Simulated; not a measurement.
**Molecular dynamics of BSiNH6O (part 1 of 3)**

BSiNH6O, computed with RKS revPBE-d4/6-31G*.

The geometry comes from this level: PBE0-D4/def2-TZVP. Figures and captions count atoms from 1; the log counts them from 0 in places.

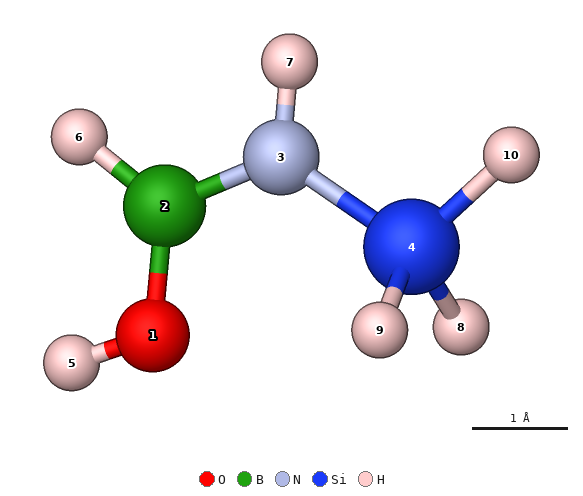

Figure 1. The input geometry (ball-and-stick view, seen at a tilt; atoms are numbered from 1 in the order of the input). Bond lengths as drawn: B–H 1.20 Å, B–N 1.41 Å, B–O 1.37 Å, H–N 1.01 Å, H–O 0.96 Å, H–Si 1.48 to 1.49 Å and N–Si 1.74 Å.

### Key numbers

| quantity | value |
| --- | --- |
| outcome | finished |
| mean temperature over the second half | 606 K |
| trajectory | 50 steps, 50 fs |
| ensemble | nvt_langevin |
| temperature in the input | 1000 K |
| time step | 1 fs |
| potential energy (last step) | −12187.5486 eV |
| mean-field energy (last step) | −12187.0130 eV |
| dispersion energy (last step) | −0.5357 eV |
| SCF solution under orbital rotations (last step) | stable |
| largest force (length of the vector) (last step) | 3.765 eV/Å |
| dipole moment (last step) | 1.48 D |
| hardware | 2 threads of Intel Xeon, 11 GiB of memory available, shared host |
| wall time | 42 s (CPU time 79 s) |
| peak memory | 0.4 GiB |

### Notes

So short a trajectory is not equilibrated. The logged temperature at the start can lie below the typed one, since it is counted over all degrees of freedom. The temperature stays far from the 1000 K of the thermostat over the second half: the run isn't equilibrated.

### Input
```yaml
crystal:
  periodic: [false, false, false]
  atoms:
    - {symbol: O, position_ang: [-1.328429, 0.930426, -0.768659]}
    - {symbol: B, position_ang: [0.027423, 1.111190, -0.719182]}
    - {symbol: N, position_ang: [0.779844, 0.154263, -0.008252]}
    - {symbol: Si, position_ang: [0.135864, -1.239510, 0.813682]}
    - {symbol: H, position_ang: [-1.785392, 1.610430, -1.263621]}
    - {symbol: H, position_ang: [0.554125, 2.046807, -1.258341]}
    - {symbol: H, position_ang: [1.776751, 0.291147, 0.025279]}
    - {symbol: H, position_ang: [-0.555059, -2.158944, -0.125086]}
    - {symbol: H, position_ang: [-0.816311, -0.851867, 1.884550]}
    - {symbol: H, position_ang: [1.294185, -1.945146, 1.422630]}
basis:
  gaussian: {orbitals: "6-31G*"}
hamiltonian: {xc: {name: revPBE}, dispersion: d4}
md: {timestep: 1 fs, n_steps: 50, ensemble: nvt_langevin, temperature: 1000, initial_velocities: maxwell_boltzmann, friction: 0.01, seed: 536}
```

Run as:
```bash
dft run in.yaml --threads 2 --pin off --events-out ev --progress --plain --max-ram 4352MiB
```

### Output
```
Functional definition: revPBE
  name "revPBE"
  cite "Zhang & Yang, Phys. Rev. Lett. 80, 890 (1998) doi:10.1103/PhysRevLett.80.890"
  cite "Perdew, Burke & Ernzerhof, Phys. Rev. Lett. 77, 3865 (1996) doi:10.1103/PhysRevLett.77.3865"
  parameter kappa = 1.245
  parameter beta = 0.06672455060314922
  exchange = pbe_x(kappa = kappa, mu = beta*pi^2/3)
  correlation = pbe_c(beta = beta)
934 factors; their error is unknown
mean field evaluation 1: about -12178.1725 eV, gradient 7.0e1 eV
mean field evaluation 2: about -12151.8236 eV, gradient 1.3e2 eV
mean field evaluation 4: about -12187.5498 eV, gradient 3.3e0 eV
mean field evaluation 8: about -12187.5087 eV, gradient 1.8e-1 eV
mean field -12187.50878546 eV, -447.8826868757 hartree, gradient 6.0e-5 eV, S^2 0.000000; 0 other end points of the search recorded, 0 dependent functions left out
the calculation of the forces begins
reference -12187.50882784 eV, -447.8826884327 hartree; 20, 20 occupied and 56, 56 virtual orbitals, 934 factors
md step     0: t =     0.00 fs  T =   900.0 K  F+E_penalty+E_count = -12188.07081327 eV  E_kin = 1.163340 eV  (25 SCF iters)
these checks for a lower state are left out or cut short: starts, cluster_reference, orbital_swaps, neighbouring_geometries, increment
934 factors; their error is unknown
mean field evaluation 16: about -12187.5002 eV, gradient 2.7e0 eV
mean field -12187.46128046 eV, -447.8809410989 hartree, gradient 1.9e-5 eV, S^2 0.000000; 0 other end points of the search recorded, 0 dependent functions left out
the calculation of the forces begins
reference -12187.46132288 eV, -447.8809426577 hartree; 20, 20 occupied and 56, 56 virtual orbitals, 934 factors
md step     1: t =     1.00 fs  T =   837.0 K  F+E_penalty+E_count = -12188.02170118 eV  E_kin = 1.081868 eV  (28 SCF iters, 5 dispersion substeps)
[... from here on the SCF iterations and repeated set-up lines of each step are left out, up to the last step ...]
md step     2: t =     2.00 fs  T =   714.4 K  F+E_penalty+E_count = -12187.89307012 eV  E_kin = 0.923471 eV  (29 SCF iters, 5 dispersion substeps)
md step     3: t =     3.00 fs  T =   697.4 K  F+E_penalty+E_count = -12187.75761607 eV  E_kin = 0.901482 eV  (29 SCF iters, 5 dispersion substeps)
md step     4: t =     4.00 fs  T =   643.2 K  F+E_penalty+E_count = -12187.68057128 eV  E_kin = 0.831372 eV  (29 SCF iters, 5 dispersion substeps)
md step     5: t =     5.00 fs  T =   639.3 K  F+E_penalty+E_count = -12187.66750310 eV  E_kin = 0.826339 eV  (28 SCF iters, 5 dispersion substeps)
md step     6: t =     6.00 fs  T =   668.7 K  F+E_penalty+E_count = -12187.66552370 eV  E_kin = 0.864345 eV  (29 SCF iters, 5 dispersion substeps)
md step     7: t =     7.00 fs  T =   669.7 K  F+E_penalty+E_count = -12187.66882472 eV  E_kin = 0.865691 eV  (28 SCF iters, 5 dispersion substeps)
md step     8: t =     8.00 fs  T =   703.9 K  F+E_penalty+E_count = -12187.66675060 eV  E_kin = 0.909871 eV  (28 SCF iters, 5 dispersion substeps)
md step     9: t =     9.00 fs  T =   736.5 K  F+E_penalty+E_count = -12187.63869869 eV  E_kin = 0.951947 eV  (29 SCF iters, 5 dispersion substeps)
md step    10: t =    10.00 fs  T =   623.2 K  F+E_penalty+E_count = -12187.57057353 eV  E_kin = 0.805557 eV  (29 SCF iters, 5 dispersion substeps)
md step    11: t =    11.00 fs  T =   583.2 K  F+E_penalty+E_count = -12187.48842886 eV  E_kin = 0.753799 eV  (30 SCF iters, 5 dispersion substeps)
md step    12: t =    12.00 fs  T =   529.4 K  F+E_penalty+E_count = -12187.47399662 eV  E_kin = 0.684351 eV  (30 SCF iters, 5 dispersion substeps)
md step    13: t =    13.00 fs  T =   642.1 K  F+E_penalty+E_count = -12187.56668506 eV  E_kin = 0.830032 eV  (30 SCF iters, 5 dispersion substeps)
md step    14: t =    14.00 fs  T =   722.9 K  F+E_penalty+E_count = -12187.67164083 eV  E_kin = 0.934444 eV  (30 SCF iters, 5 dispersion substeps)
md step    15: t =    15.00 fs  T =   720.6 K  F+E_penalty+E_count = -12187.71586583 eV  E_kin = 0.931503 eV  (28 SCF iters, 5 dispersion substeps)
md step    16: t =    16.00 fs  T =   708.0 K  F+E_penalty+E_count = -12187.68406441 eV  E_kin = 0.915107 eV  (29 SCF iters, 5 dispersion substeps)
md step    17: t =    17.00 fs  T =   608.1 K  F+E_penalty+E_count = -12187.57084171 eV  E_kin = 0.785968 eV  (27 SCF iters, 5 dispersion substeps)
md step    18: t =    18.00 fs  T =   500.6 K  F+E_penalty+E_count = -12187.43013112 eV  E_kin = 0.647041 eV  (29 SCF iters, 5 dispersion substeps)
md step    19: t =    19.00 fs  T =   503.5 K  F+E_penalty+E_count = -12187.36646139 eV  E_kin = 0.650864 eV  (29 SCF iters, 5 dispersion substeps)
md step    20: t =    20.00 fs  T =   503.7 K  F+E_penalty+E_count = -12187.41569182 eV  E_kin = 0.651137 eV  (30 SCF iters, 5 dispersion substeps)
md step    21: t =    21.00 fs  T =   584.5 K  F+E_penalty+E_count = -12187.51674549 eV  E_kin = 0.755589 eV  (28 SCF iters, 5 dispersion substeps)
md step    22: t =    22.00 fs  T =   653.6 K  F+E_penalty+E_count = -12187.58408991 eV  E_kin = 0.844784 eV  (29 SCF iters, 5 dispersion substeps)
md step    23: t =    23.00 fs  T =   652.0 K  F+E_penalty+E_count = -12187.58369481 eV  E_kin = 0.842787 eV  (29 SCF iters, 5 dispersion substeps)
md step    24: t =    24.00 fs  T =   611.6 K  F+E_penalty+E_count = -12187.52846618 eV  E_kin = 0.790569 eV  (29 SCF iters, 5 dispersion substeps)
md step    25: t =    25.00 fs  T =   531.1 K  F+E_penalty+E_count = -12187.45490215 eV  E_kin = 0.686465 eV  (29 SCF iters, 5 dispersion substeps)
md step    26: t =    26.00 fs  T =   479.7 K  F+E_penalty+E_count = -12187.42379751 eV  E_kin = 0.620022 eV  (28 SCF iters, 5 dispersion substeps)
md step    27: t =    27.00 fs  T =   472.8 K  F+E_penalty+E_count = -12187.46075699 eV  E_kin = 0.611102 eV  (29 SCF iters, 5 dispersion substeps)
md step    28: t =    28.00 fs  T =   539.7 K  F+E_penalty+E_count = -12187.52867743 eV  E_kin = 0.697679 eV  (29 SCF iters, 5 dispersion substeps)
md step    29: t =    29.00 fs  T =   631.6 K  F+E_penalty+E_count = -12187.56984672 eV  E_kin = 0.816453 eV  (29 SCF iters, 5 dispersion substeps)
md step    30: t =    30.00 fs  T =   663.1 K  F+E_penalty+E_count = -12187.56225584 eV  E_kin = 0.857109 eV  (27 SCF iters, 5 dispersion substeps)
md step    31: t =    31.00 fs  T =   607.5 K  F+E_penalty+E_count = -12187.53682727 eV  E_kin = 0.785247 eV  (29 SCF iters, 5 dispersion substeps)
md step    32: t =    32.00 fs  T =   666.6 K  F+E_penalty+E_count = -12187.49322047 eV  E_kin = 0.861645 eV  (28 SCF iters, 5 dispersion substeps)
md step    33: t =    33.00 fs  T =   611.4 K  F+E_penalty+E_count = -12187.42712095 eV  E_kin = 0.790312 eV  (28 SCF iters, 5 dispersion substeps)
md step    34: t =    34.00 fs  T =   567.7 K  F+E_penalty+E_count = -12187.37821891 eV  E_kin = 0.733853 eV  (29 SCF iters, 5 dispersion substeps)
md step    35: t =    35.00 fs  T =   573.0 K  F+E_penalty+E_count = -12187.40550355 eV  E_kin = 0.740680 eV  (30 SCF iters, 5 dispersion substeps)
md step    36: t =    36.00 fs  T =   605.2 K  F+E_penalty+E_count = -12187.50167244 eV  E_kin = 0.782312 eV  (27 SCF iters, 5 dispersion substeps)
md step    37: t =    37.00 fs  T =   675.4 K  F+E_penalty+E_count = -12187.61135856 eV  E_kin = 0.873028 eV  (30 SCF iters, 5 dispersion substeps)
md step    38: t =    38.00 fs  T =   696.4 K  F+E_penalty+E_count = -12187.66535407 eV  E_kin = 0.900109 eV  (30 SCF iters, 5 dispersion substeps)
md step    39: t =    39.00 fs  T =   710.4 K  F+E_penalty+E_count = -12187.62897434 eV  E_kin = 0.918306 eV  (29 SCF iters, 5 dispersion substeps)
md step    40: t =    40.00 fs  T =   678.5 K  F+E_penalty+E_count = -12187.59718742 eV  E_kin = 0.877084 eV  (30 SCF iters, 5 dispersion substeps)
md step    41: t =    41.00 fs  T =   731.6 K  F+E_penalty+E_count = -12187.63725528 eV  E_kin = 0.945688 eV  (29 SCF iters, 5 dispersion substeps)
md step    42: t =    42.00 fs  T =   786.1 K  F+E_penalty+E_count = -12187.69018077 eV  E_kin = 1.016073 eV  (30 SCF iters, 5 dispersion substeps)
md step    43: t =    43.00 fs  T =   763.8 K  F+E_penalty+E_count = -12187.66369836 eV  E_kin = 0.987308 eV  (30 SCF iters, 5 dispersion substeps)
md step    44: t =    44.00 fs  T =   694.8 K  F+E_penalty+E_count = -12187.57188826 eV  E_kin = 0.898069 eV  (30 SCF iters, 5 dispersion substeps)
md step    45: t =    45.00 fs  T =   603.2 K  F+E_penalty+E_count = -12187.47003637 eV  E_kin = 0.779704 eV  (30 SCF iters, 5 dispersion substeps)
md step    46: t =    46.00 fs  T =   503.6 K  F+E_penalty+E_count = -12187.40520482 eV  E_kin = 0.650931 eV  (30 SCF iters, 5 dispersion substeps)
md step    47: t =    47.00 fs  T =   462.8 K  F+E_penalty+E_count = -12187.37328104 eV  E_kin = 0.598166 eV  (30 SCF iters, 5 dispersion substeps)
md step    48: t =    48.00 fs  T =   405.7 K  F+E_penalty+E_count = -12187.37818423 eV  E_kin = 0.524467 eV  (30 SCF iters, 5 dispersion substeps)
md step    49: t =    49.00 fs  T =   481.9 K  F+E_penalty+E_count = -12187.44890628 eV  E_kin = 0.622903 eV  (29 SCF iters, 5 dispersion substeps)
these checks for a lower state are left out or cut short: starts, cluster_reference, orbital_swaps, neighbouring_geometries, increment
934 factors; their error is unknown
mean field -12187.01292917 eV, -447.8644644929 hartree, gradient 7.2e-6 eV, S^2 0.000000; 0 other end points of the search recorded, 0 dependent functions left out
the calculation of the forces begins
reference -12187.01297271 eV, -447.8644660931 hartree; 20, 20 occupied and 56, 56 virtual orbitals, 934 factors
934 factors; their error is unknown
mean field evaluation 416: about -12187.0129 eV, gradient 8.9e-3 eV
mean field -12187.01292917 eV, -447.8644644929 hartree, gradient 8.7e-6 eV, S^2 0.000000; 1 other end points of the search recorded, 0 dependent functions left out
the calculation of the forces begins
reference -12187.01297271 eV, -447.8644660931 hartree; 20, 20 occupied and 56, 56 virtual orbitals, 934 factors
md step    50: t =    50.00 fs  T =   602.0 K  F+E_penalty+E_count = -12187.54858870 eV  E_kin = 0.778110 eV  (27 SCF iters, 5 dispersion substeps)
```

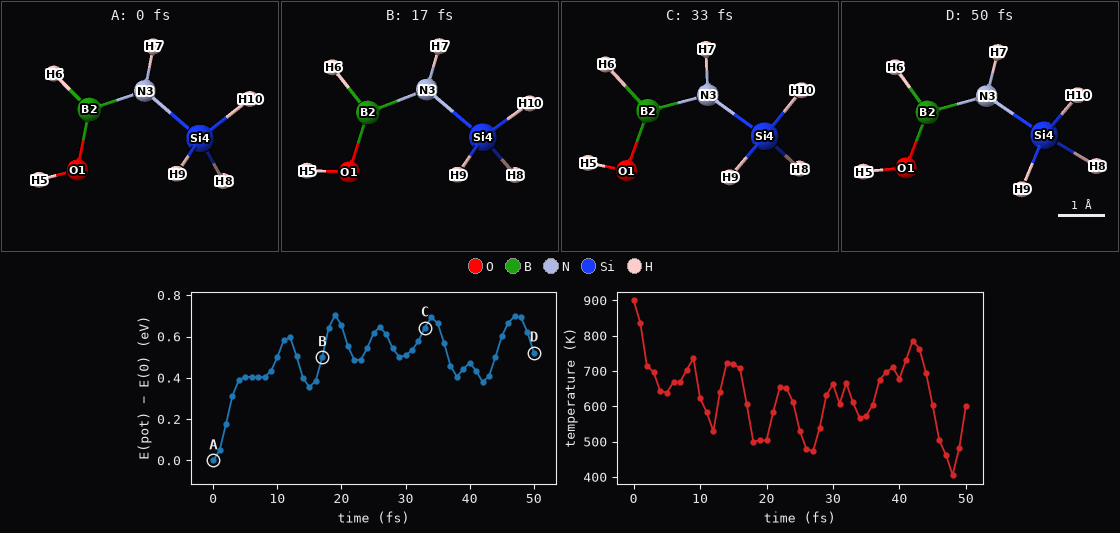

Figure 2. Frames of the molecular dynamics (ball-and-stick, seen at a tilt) above the curves, on which the letters mark them. The trajectory kept here has 51 frames over 50 fs. The temperature starts at 900 K, ranges from 406 to 900 K and averages 606 K over the second half. The potential energy ends 0.522 eV above its first value. After an unweighted best fit of the last frame on the first, the root-mean-square displacement is 0.40 Å, and H8 has moved furthest (0.78 Å).

```
Total energy: -12187.54863224 eV, -447.8841512177 hartree
Atom 0 at    -1.398551     1.407364    -0.633293 Å, force    -1.123864    -0.389355     1.275893 eV/Å
Atom 1 at    -0.115284     1.039069    -0.857009 Å, force     0.919108     1.810728    -3.169940 eV/Å
Atom 2 at     0.481445    -0.184813    -0.559224 Å, force    -0.139933    -1.958390     1.966083 eV/Å
Atom 3 at     0.269835    -1.266095     0.835355 Å, force    -1.656148    -0.376203     0.990378 eV/Å
Atom 4 at    -1.668631     2.297188    -0.918468 Å, force     0.432191    -0.069619    -0.128393 eV/Å
Atom 5 at     0.544836     1.695269    -1.716032 Å, force    -0.288601    -0.046549     0.787945 eV/Å
Atom 6 at     1.379208    -0.401798    -0.959102 Å, force     0.531079     0.394961    -0.587009 eV/Å
Atom 7 at    -0.532418    -2.563374     0.737831 Å, force     0.082170     0.350433    -0.581128 eV/Å
Atom 8 at    -0.471997    -0.632513     2.022791 Å, force     0.426527     0.168593    -0.560833 eV/Å
Atom 9 at     1.547726    -1.793802     1.324275 Å, force     0.817472     0.115401     0.007005 eV/Å
Dipole moment:     0.149968     0.237419    -0.126473 e Å
```

### Trajectory as extended XYZ (Å, eV, eV/Å), 51 frames, from step=0 to step=50
```
10
Properties=species:S:1:pos:R:3:forces:R:3 step=0 time_fs=0.0 energy=-12188.07081 temperature=900.0
O    -1.3284    0.9304   -0.7687   -0.4084  -0.7743   0.4480
B     0.0274    1.1112   -0.7192    0.1111   0.4676  -0.2844
N     0.7798    0.1543   -0.0083    0.2027  -0.0261   0.0414
Si    0.1359   -1.2395    0.8137   -0.2058  -0.2469   0.1336
H    -1.7854    1.6104   -1.2636   -0.2897   0.6026  -0.4247
H     0.5541    2.0468   -1.2583    0.1614   0.2088  -0.1165
H     1.7768    0.2911    0.0253    0.5402   0.0900   0.0081
H    -0.5551   -2.1589   -0.1251   -0.1377  -0.2064  -0.1414
H    -0.8163   -0.8519    1.8845   -0.1836   0.0267   0.2167
H     1.2942   -1.9451    1.4226    0.2099  -0.1421   0.1193
10
Properties=species:S:1:pos:R:3:forces:R:3 step=1 time_fs=1.0 energy=-12188.02170 temperature=837.0
O    -1.3430    0.9400   -0.7687    0.4529  -0.9924   0.7337
B     0.0270    1.1141   -0.7135    0.0419   0.7492  -0.6972
N     0.7802    0.1400   -0.0173    0.6508   0.5416  -0.2274
Si    0.1421   -1.2416    0.8162   -1.0379   0.0367   0.1741
H    -1.7713    1.6412   -1.2408   -0.5906   1.0074  -0.7020
H     0.5902    2.0647   -1.2904   -0.3108  -0.4592   0.3658
H     1.7826    0.3259   -0.0084    0.0235  -0.1993   0.1036
H    -0.5504   -2.1894   -0.0935   -0.1630  -0.1308  -0.1829
H    -0.8075   -0.8450    1.9107   -0.0204  -0.0135  -0.0471
H     1.2524   -1.9361    1.4191    0.9535  -0.5397   0.4795
10
Properties=species:S:1:pos:R:3:forces:R:3 step=2 time_fs=2.0 energy=-12187.89307 temperature=714.4
O    -1.3569    0.9488   -0.7687    0.9032  -0.7242   0.6587
B     0.0264    1.1180   -0.7088   -0.0617   0.8189  -0.9797
N     0.7801    0.1276   -0.0267    1.1068   1.0513  -0.4590
Si    0.1473   -1.2445    0.8197   -1.8066   0.3316   0.1027
H    -1.7619    1.6766   -1.2270   -0.5594   0.9077  -0.6215
H     0.6267    2.0793   -1.3177   -0.6743  -0.8810   0.7102
H     1.7886    0.3572   -0.0436   -0.5034  -0.5140   0.2137
H    -0.5451   -2.2233   -0.0648   -0.1676  -0.0095  -0.1793
H    -0.7999   -0.8319    1.9342    0.1265  -0.0713  -0.2840
H     1.2180   -1.9361    1.4142    1.6365  -0.9095   0.8383
10
Properties=species:S:1:pos:R:3:forces:R:3 step=3 time_fs=3.0 energy=-12187.75762 temperature=697.4
O    -1.3701    0.9581   -0.7680    1.0115  -0.0236   0.3239
B     0.0241    1.1238   -0.7041   -0.1218   0.6731  -1.1328
N     0.7803    0.1163   -0.0366    1.2740   1.4826  -0.6618
Si    0.1524   -1.2473    0.8235   -2.3095   0.4216   0.0139
H    -1.7562    1.7181   -1.2192   -0.3009   0.3521  -0.2771
H     0.6601    2.0863   -1.3400   -0.9301  -1.0814   0.9284
H     1.7888    0.3820   -0.0775   -0.7644  -0.7646   0.3186
H    -0.5408   -2.2584   -0.0431   -0.1245   0.1781  -0.1064
H    -0.7925   -0.8168    1.9522    0.2344  -0.1271  -0.4606
H     1.1961   -1.9474    1.4135    2.0313  -1.1109   1.0538
10
Properties=species:S:1:pos:R:3:forces:R:3 step=4 time_fs=4.0 energy=-12187.68057 temperature=643.2
O    -1.3838    0.9691   -0.7665    1.0241   0.8137  -0.0657
B     0.0201    1.1311   -0.7007   -0.1574   0.3580  -1.1398
N     0.7820    0.1060   -0.0462    0.9213   1.7777  -0.8416
Si    0.1566   -1.2494    0.8270   -2.3505   0.2007   0.0948
H    -1.7508    1.7657   -1.2122   -0.0146  -0.3736   0.1266
H     0.6820    2.0871   -1.3541   -1.0705  -1.1290   1.0375
H     1.7793    0.3942   -0.1085   -0.5665  -0.8552   0.3849
H    -0.5382   -2.2938   -0.0239   -0.0533   0.3854  -0.0160
H    -0.7888   -0.8021    1.9633    0.3204  -0.1730  -0.5896
H     1.1903   -1.9684    1.4240    1.9469  -1.0047   1.0087
```
